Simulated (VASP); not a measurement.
# SnSe2: structure and properties in VASP, part 7 of 7

What structure and properties does r2SCAN + rVV10 give SnSe2, and how near are they to the measured ones? The start is a cell from a database of measured crystal structures.

VASP 6.6.1, plane waves and PAW; the level of theory is named at each step.

Still holding for the runs below: Spin-orbit coupling is off here; with elements this heavy it splits and shifts levels by tenths of an eV or more.

So far, least gap on mesh and path (eV): step 5 (bands along the symmetry lines (r2SCAN + rVV10), r2SCAN with rVV10) 0.921; step 9 (bands along the symmetry lines (r2SCAN + rVV10 + SOC)) 0.889; step 11 (bands along the symmetry lines (HSE06)) 1.36.

## Step 12: Bands along the symmetry lines (TB-mBJ)

This step: TB-mBJ; plane waves and PAW (Sn_d, Se) (VASP 6.6.1).

The mesh alone shows little of the dispersion and can miss band extrema, so KPOINTS_OPT adds a path through the symmetry points after the self-consistent cycle. TB-mBJ is a local potential fitted to gaps: it costs far less than a hybrid but gives no energy.

INCAR reads:

```
SYSTEM = SnSe2
PREC = Accurate
ENCUT = 400
EDIFF = 1E-06
NELM = 150
ISMEAR = 0
SIGMA = 0.05
LREAL = .FALSE.
ALGO = Normal
METAGGA = MBJ
LASPH = .TRUE.
NBANDS = 26
LORBIT = 11
LWAVE = .FALSE.
LCHARG = .FALSE.
KPAR = 2
```

POSCAR reads:

```
SnSe2
1.0
    3.8293282261      0.0000000000      0.0000000000
   -1.9146641130      3.3162955232      0.0000000000
    0.0000000000      0.0000000000      6.2212929374
Sn Se
1 2
Direct
    0.0000000000      0.0000000000      0.0000000000
    0.3333333333      0.6666666667      0.2535250628
    0.6666666667      0.3333333333      0.7464749372
```

KPOINTS reads:

```
Automatic mesh
0
Gamma
7 7 4
0 0 0
```

KPOINTS_OPT reads:

```
Line mode
16
Line-mode
Reciprocal
  0.00000000   0.00000000   0.00000000 GAMMA
  0.50000000   0.00000000   0.00000000 M

  0.50000000   0.00000000   0.00000000 M
  0.33333333   0.33333333   0.00000000 K

  0.33333333   0.33333333   0.00000000 K
  0.00000000   0.00000000   0.00000000 GAMMA

  0.00000000   0.00000000   0.00000000 GAMMA
  0.00000000   0.00000000   0.50000000 A

  0.00000000   0.00000000   0.50000000 A
  0.50000000   0.00000000   0.50000000 L

  0.50000000   0.00000000   0.50000000 L
  0.33333333   0.33333333   0.50000000 H

  0.33333333   0.33333333   0.50000000 H
  0.00000000   0.00000000   0.50000000 A

  0.50000000   0.00000000   0.50000000 L
  0.50000000   0.00000000   0.00000000 M

  0.33333333   0.33333333   0.00000000 K
  0.33333333   0.33333333   0.50000000 H
```

Potentials, in the order of the species: Sn_d and Se (PBE family, release 64).

Command:

```sh
mpirun -np 2 vasp_std
```

Log:

```text
[... set-up lines as in an earlier step ...]
 entering main loop
       N       E                     dE             d eps       ncg     rms          rms(c)
DAV:   1     0.734349378993E+03    0.73435E+03   -0.97516E+03  1522   0.927E+02
DAV:   2     0.561757356293E+03   -0.17259E+03   -0.16097E+03  1574   0.287E+02
DAV:   3     0.540740391761E+03   -0.21017E+02   -0.20691E+02  1778   0.866E+01
DAV:   4     0.540075604626E+03   -0.66479E+00   -0.66390E+00  1786   0.165E+01
DAV:   5     0.540054589870E+03   -0.21015E-01   -0.21013E-01  2138   0.280E+00    0.116E+01
DAV:   6     0.541208981603E+03    0.11544E+01   -0.77377E+00  1800   0.319E+01    0.783E+00
DAV:   7     0.542185078121E+03    0.97610E+00   -0.16771E+00  1510   0.790E+00    0.504E+00
DAV:   8     0.543093897252E+03    0.90882E+00   -0.61705E-01  1534   0.400E+00    0.190E+00
DAV:   9     0.543510343229E+03    0.41645E+00   -0.22470E-01  1618   0.230E+00    0.111E+00
DAV:  10     0.543909199558E+03    0.39886E+00   -0.53373E-02  2058   0.152E+00    0.688E-01
DAV:  11     0.543583729587E+03   -0.32547E+00   -0.16440E-02  1760   0.924E-01    0.497E-01
DAV:  12     0.543718650405E+03    0.13492E+00   -0.68461E-03  1726   0.660E-01    0.546E-01
DAV:  13     0.543601101115E+03   -0.11755E+00   -0.21221E-03  1536   0.234E-01    0.298E-01
DAV:  14     0.543644495877E+03    0.43395E-01   -0.14839E-03  1710   0.267E-01    0.478E-02
DAV:  15     0.543650370453E+03    0.58746E-02   -0.20645E-04  1582   0.819E-02    0.273E-02
DAV:  16     0.543647651989E+03   -0.27185E-02   -0.33070E-05  1942   0.436E-02    0.204E-02
DAV:  17     0.543648827941E+03    0.11760E-02   -0.98287E-06  1590   0.172E-02    0.146E-02
DAV:  18     0.543649115523E+03    0.28758E-03   -0.51921E-06  1616   0.147E-02    0.958E-03
DAV:  19     0.543648412941E+03   -0.70258E-03   -0.85543E-07  1254   0.514E-03    0.609E-03
DAV:  20     0.543648754409E+03    0.34147E-03   -0.43270E-07   986   0.389E-03    0.368E-03
DAV:  21     0.543649318463E+03    0.56405E-03   -0.65111E-07  1064   0.470E-03    0.694E-03
DAV:  22     0.543649083625E+03   -0.23484E-03   -0.43232E-07  1058   0.391E-03    0.424E-03
DAV:  23     0.543648943936E+03   -0.13969E-03   -0.77920E-08   782   0.164E-03    0.309E-03
DAV:  24     0.543648804949E+03   -0.13899E-03   -0.32103E-08   760   0.112E-03    0.279E-03
DAV:  25     0.543648638077E+03   -0.16687E-03   -0.27685E-08   756   0.781E-04    0.258E-03
DAV:  26     0.543648515164E+03   -0.12291E-03   -0.13954E-08   746   0.609E-04    0.232E-03
DAV:  27     0.543648375306E+03   -0.13986E-03   -0.15517E-08   746   0.689E-04    0.175E-03
DAV:  28     0.543648198939E+03   -0.17637E-03   -0.11439E-08   746   0.496E-04    0.971E-04
DAV:  29     0.543648105465E+03   -0.93474E-04   -0.58145E-09   746   0.413E-04    0.668E-04
DAV:  30     0.543648004631E+03   -0.10083E-03   -0.30925E-09   746   0.325E-04    0.162E-04
DAV:  31     0.543647958655E+03   -0.45976E-04   -0.14324E-09   746   0.208E-04    0.571E-05
DAV:  32     0.543647939885E+03   -0.18770E-04   -0.21492E-10   746   0.897E-05    0.639E-05
DAV:  33     0.543647947586E+03    0.77005E-05   -0.76179E-11   746   0.520E-05    0.339E-05
DAV:  34     0.543647949073E+03    0.14870E-05   -0.34788E-11   746   0.378E-05    0.427E-05
DAV:  35     0.543647944268E+03   -0.48053E-05   -0.32068E-11   746   0.309E-05    0.385E-05
DAV:  36     0.543647955365E+03    0.11098E-04   -0.40908E-11   746   0.267E-05    0.172E-05
DAV:  37     0.543647957109E+03    0.17436E-05   -0.25188E-11   746   0.298E-05    0.197E-05
DAV:  38     0.543647960311E+03    0.32017E-05   -0.35505E-12   746   0.114E-05    0.131E-05
DAV:  39     0.543647962751E+03    0.24404E-05   -0.60309E-12   744   0.153E-05    0.635E-06
DAV:  40     0.543647964878E+03    0.21271E-05   -0.51814E-12   746   0.110E-05    0.434E-06
DAV:  41     0.543647965484E+03    0.60599E-06   -0.31448E-12   742   0.716E-06
   1 F= 0.54364797E+03 E0= 0.54364797E+03  d E =-.237286E-19
 Start KPOINTS_OPT (optional k-point list driver)
k-point batch [1-28\144]
       N       E                     dE             ncg
DAV:   1     0.261202825747E+03   -0.14425E+05     1572
DAV:   2    -0.477619156571E+04   -0.50374E+04     1584
DAV:   3    -0.540965717085E+04   -0.63347E+03     1792
DAV:   4    -0.543124853422E+04   -0.21591E+02     1848
DAV:   5    -0.543212216858E+04   -0.87363E+00     2278
DAV:   6    -0.543213398121E+04   -0.11813E-01     1860
DAV:   7    -0.543213436695E+04   -0.38575E-03     2314
DAV:   8    -0.543213437003E+04   -0.30778E-05     1620
DAV:   9    -0.543213437022E+04   -0.19044E-06     1342
[...]
k-point batch [141-144\144]
       N       E                     dE             ncg
DAV:   1     0.183337492595E+05   -0.31681E+04      218
DAV:   2     0.176269230798E+05   -0.70683E+03      224
DAV:   3     0.175412028053E+05   -0.85720E+02      250
DAV:   4     0.175385165505E+05   -0.26863E+01      248
DAV:   5     0.175384103259E+05   -0.10622E+00      336
DAV:   6     0.175384092154E+05   -0.11104E-02      264
DAV:   7     0.175384091643E+05   -0.51078E-04      336
DAV:   8     0.175384091639E+05   -0.42870E-06      224
```

Run time: 75 s. Hardware: 2 MPI ranks of Intel Xeon 6975P-C (Granite Rapids), shared host; peak memory 0.43 GiB; 2.4 min of CPU time.

From OUTCAR (step 12):

```text
   NELECT =      26.0000    total number of electrons

 E-fermi :   4.1177

 k-point     1 :       0.0000    0.0000    0.0000
  band No.  band energies     occupation
    ...
      9       3.2804      2.00000
     10       3.2805      2.00000
     11       3.5714      2.00000
     12       3.5715      2.00000
     13       3.7600      2.00000
     14       5.5816      0.00000
     15       7.6612      0.00000
     16       9.0474      0.00000
     17       9.0479      0.00000
     18      12.3532      0.00000
    ...

  Total      -74.8069879    -74.8069879    -76.5088088     -0.0000000     -0.0000000     -0.0000000
  in kB    -1517.0373801  -1517.0373801  -1551.5492079     -0.0000000     -0.0000000     -0.0000000
  external PRESSURE =   -1528.5413227 kB  Pullay stress =       0.0000000 kB

 POSITION                                       TOTAL-FORCE (eV/Angst)
 -----------------------------------------------------------------------------------
      0.00000      0.00000      0.00000        -0.000000      0.000000     -0.000000
     -0.00000      2.21086      1.57725        -0.000000      0.000000     -0.728943
      1.91466      1.10543      4.64404         0.000000     -0.000000      0.728943
 -----------------------------------------------------------------------------------
    total drift:                               -0.000000     -0.000000      0.000000

  FREE ENERGIE OF THE ION-ELECTRON SYSTEM (eV)
  ---------------------------------------------------
  free  energy   TOTEN  =       543.6479654842 eV

  energy  without entropy=      543.6479654842  energy(sigma->0) =      543.64796548

[... 8 parts as in an earlier step ...]

[... 9 further parts left out ...]
```

This functional is a potential without an energy, so its energies, forces and stress mean nothing and are not read.

Numbers from this step:

```
SCF cycles                        : 41
bands                             : 26
irreducible k-points              : 28
Fermi energy                      : 4.118 eV
least gap on mesh and path        : 1.257 eV
least direct gap on mesh and path : 1.713 eV
valence top at k                  : 0.08889, 0.08889, 0
conduction bottom at k            : 0.5, 0, 0.3667
least direct gap at k             : 0, 0.4286, 0.25
```

The electronic bands at the labelled points (eV, zero at the valence-band top; v1 is the highest filled band, c1 the lowest empty one):

```
    point     v4     v3     v2     v1    c1    c2    c3    c4
        Γ  -0.58  -0.29  -0.29  -0.10  1.72  3.80  5.19  5.19
        M  -2.67  -2.35  -1.03  -0.25  1.62  4.45  5.85  6.04
        K  -3.27  -3.05  -1.37  -1.37  1.80  6.86  6.86  7.58
        Γ  -0.58  -0.29  -0.29  -0.10  1.72  3.80  5.19  5.19
        A  -0.67  -0.67  -0.14  -0.14  2.92  3.78  4.93  4.93
        L  -2.19  -1.82  -0.73  -0.60  1.29  4.86  5.34  6.35
        H  -3.76  -3.37  -0.36  -0.36  2.74  5.20  5.20  6.67
        A  -0.67  -0.67  -0.14  -0.14  2.92  3.78  4.93  4.93
jump to L  -2.19  -1.82  -0.73  -0.60  1.29  4.86  5.34  6.35
        M  -2.67  -2.35  -1.03  -0.25  1.62  4.45  5.85  6.04
jump to K  -3.27  -3.05  -1.37  -1.37  1.80  6.86  6.86  7.58
        H  -3.76  -3.37  -0.36  -0.36  2.74  5.20  5.20  6.67
```

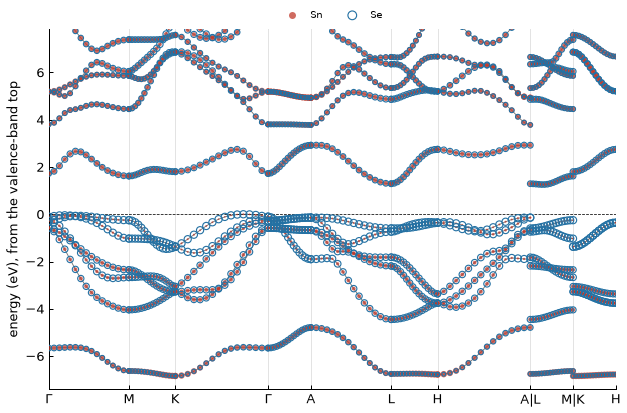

Electronic bands along the path; dots are coloured as in the legend, and their area grows with the weight.

The gap moves by +0.34 eV against r2SCAN with rVV10.

## Step 13: Outcome

* relaxed volume: 26.34 Å³/atom
* relaxed conventional cell a, b, c: 3.829, 3.829, 6.221 Å; angles 90.0, 90.0, 120.0°
* space group after relaxing, within 0.02 Å: P-3m1 (No. 164)
* band gap: 0.921 eV, indirect (least direct gap of that run 1.46 eV)
* gap among the points of the DOS mesh alone, an upper bound: 0.926 eV
* highest zone-centre mode: 250 cm⁻¹
* strongest peak of ε2, mean over directions: 5.56 eV
* ε1 at zero frequency, no local fields, mean: 10.3
* band gap (r2SCAN + rVV10 + SOC): 0.889 eV, indirect (least direct gap of that run 1.42 eV)
* band gap (HSE06): 1.36 eV, indirect (least direct gap of that run 1.91 eV)
* band gap (TB-mBJ): 1.26 eV, indirect (least direct gap of that run 1.71 eV)

In words: With r2SCAN + rVV10, SnSe2 relaxes to 26.34 Å³/atom in space group P-3m1 (held by the symmetry of the run) and has an indirect gap of 0.921 eV (1.36 eV with HSE06). Against the listed cell the volume lies +2.4 % (a +0.5 %, c +1.4 %). Vibrations at Γ (r2SCAN + rVV10): The highest mode in this list at Γ, 250.0 cm⁻¹, has its largest share on Sn (57 % of the kinetic energy). Bands along the symmetry lines (r2SCAN + rVV10 + SOC): On this path the gap is indirect, 0.89 eV, with the valence top between Γ and M and the conduction bottom between L and M. The least direct gap is 1.42 eV. Bands along the symmetry lines (HSE06): The path shows an indirect gap of 1.37 eV (valence top between K and Γ, conduction bottom between L and M). The least direct gap is 1.91 eV. Bands along the symmetry lines (TB-mBJ): On this path the gap is indirect, 1.26 eV, with the valence top between K and Γ and the conduction bottom between L and M. The least direct gap is 1.74 eV. The other levels ran on the cell relaxed with r2SCAN + rVV10, and without spin-orbit coupling unless named. Semilocal functionals usually underestimate gaps. Modes at Γ alone can't show that the crystal is stable at other wave vectors, and the LO-TO splitting is not included. No search among competing phases was made, and a listed structure need not be the one stable at ambient conditions. All values are for a static lattice at zero temperature.

Comparison with the measured values:

```
                                        quantity  measured  r2SCAN with rVV10
                          lattice constant a (Å)   3.81043     3.829 (+0.5 %)
                          lattice constant c (Å)   6.13279     6.221 (+1.4 %)
Raman mode, Eg, approximate position in … (cm⁻¹)       120       123 (+2.3 %)
  Raman mode, A1g, approximate position … (cm⁻¹)       190       190 (-0.0 %)
```

Measured values from pmc:4726434 (2016) and arxiv:1807.04993 (2018).

How well it matches: The lattice constant a is off by +0.5 %: good agreement. The lattice constant c is off by +1.4 %: fair agreement. The Raman mode is off by +2.3 %: good agreement. The Raman mode matches within 0.05 %: good agreement. The grades are ours: good and fair within 0.7 and 1.5 % for the lattice constant a, 0.8 and 2 % for the lattice constant c and 3 and 7 % for the Raman mode. Zero-point motion and thermal expansion (measured at up to 300 K) are not in the computed lattice constants and Raman mode. As a rule both would widen the computed cell, so the excess over experiment is if anything larger than shown.

[Lines on the potential files, build, host, timing and source positions are cut from VASP's logs without a mark.]

[Logs are printed without paths, hosts, clocks, repeated set-up lines and the standing remarks that a program may print on its own settings, such as how far it seeks lower states.]

[Hosts, paths, dates, database ids (printed as entryN), source tags and the programs' standing remarks are cut or masked in the printed files.]

[A measured line is paired with the nearest computed mode of its activity, which favours agreement.]

[In band tables of VASP the shares of atoms and orbitals are scaled to a sum of 1 inside the atoms' spheres.]
